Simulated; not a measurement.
**Si₃O₄: single-point calculation**

The run: single-point calculation of Si₃O₄, multiplicity 3. Method and program: UKS PBE-QIDH (frozen core)/def2-TZVPD.

The geometry comes from this level: r2SCAN-D4/def2-SVPD.

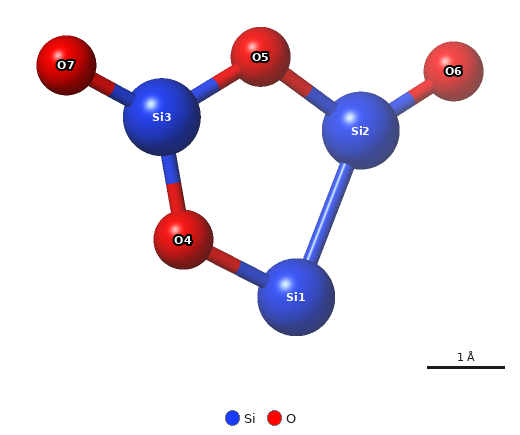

The structure as given in the input (ball-and-stick view, seen at a tilt; atoms are numbered from 1 in the order of the input). Bond lengths as drawn: O–Si 1.54 to 1.80 Å and Si–Si 2.37 Å.

Input file
```yaml
crystal:
  periodic: [false, false, false]
  atoms:
    - {symbol: Si, position_ang: [-0.791884, -0.860098, -1.793354]}
    - {symbol: Si, position_ang: [-1.245875, -0.750290, 0.533349]}
    - {symbol: Si, position_ang: [1.149053, 0.764910, -0.086546]}
    - {symbol: O, position_ang: [0.660042, 0.174397, -1.523711]}
    - {symbol: O, position_ang: [0.085730, 0.247763, 1.054453]}
    - {symbol: O, position_ang: [-2.240238, -1.227596, 1.636565]}
    - {symbol: O, position_ang: [2.383172, 1.650905, 0.179245]}
basis:
  gaussian: {orbitals: def2-TZVPD, initial_orbitals: start.molden}
magnetization: {spin_polarized: true, initial_magnetization: 2}
hamiltonian: {xc: {name: PBE-QIDH}}
scf: {omitted_lower_state_checks: [starts]}
```

Machine: 4 threads of Arm Neoverse V2, 23 GiB of memory available, shared host.

Run as:
```bash
dft run in.yaml --threads 4 --pin off --events-out ev --progress --plain --max-ram 4787MiB
```

What the program printed
```
Functional definition: PBE-QIDH
  name "PBE-QIDH"
  cite "Brémond, Sancho-García, Pérez-Jiménez & Adamo, J. Chem. Phys. 141, 031101 (2014) doi:10.1063/1.4890314"
  cite "Perdew, Burke & Ernzerhof, Phys. Rev. Lett. 77, 3865 (1996) doi:10.1103/PhysRevLett.77.3865"
  parameter a = 3^(-1/3)
  parameter c = 1/3
  exchange = (1 - a)*pbe_x + a*exact_x
  correlation = (1 - c)*pbe_c + c*(mp2_os + mp2_ss)
these checks for a lower state are left out or cut short: starts
1760 factors; integrals over basis functions are off by at most 1.1e-3 eV
mean field evaluation 1: about -31787.2902 eV, gradient 1.7e1 eV
mean field evaluation 2: about -31787.9485 eV, gradient 9.1e-1 eV
mean field evaluation 4: about -31788.0078 eV, gradient 3.2e-1 eV
mean field evaluation 8: about -31788.0089 eV, gradient 2.3e-5 eV
mean field -31788.00893219 eV, -1168.1877815718 hartree, gradient 2.8e-6 eV, S^2 2.016981; 0 other end points of the search recorded, 0 dependent functions left out
19 core orbitals not correlated: weight in the atoms' cores, before any rotation towards them, 1.000 or more for the frozen orbitals, at most 0.000 for the correlated occupied ones
reference -31788.00895290 eV, -1168.1877823329 hartree; 19, 17 occupied and 251, 253 virtual orbitals, 1760 factors
second order -38.37522500 eV of doubles, -0.00000000 eV of singles
Total energy: -31800.80069457 eV, -1168.6578701686 hartree
Checks for a lower state left out: starts
```

Summary

- outcome: converged
- total energy: −31800.8007 eV
- mean-field energy: −31788.0090 eV
- ⟨S²⟩: 2.017
- SCF solution under orbital rotations: stable
- wall time: 18 s (CPU time 67 s)
- peak memory: 1.2 GiB
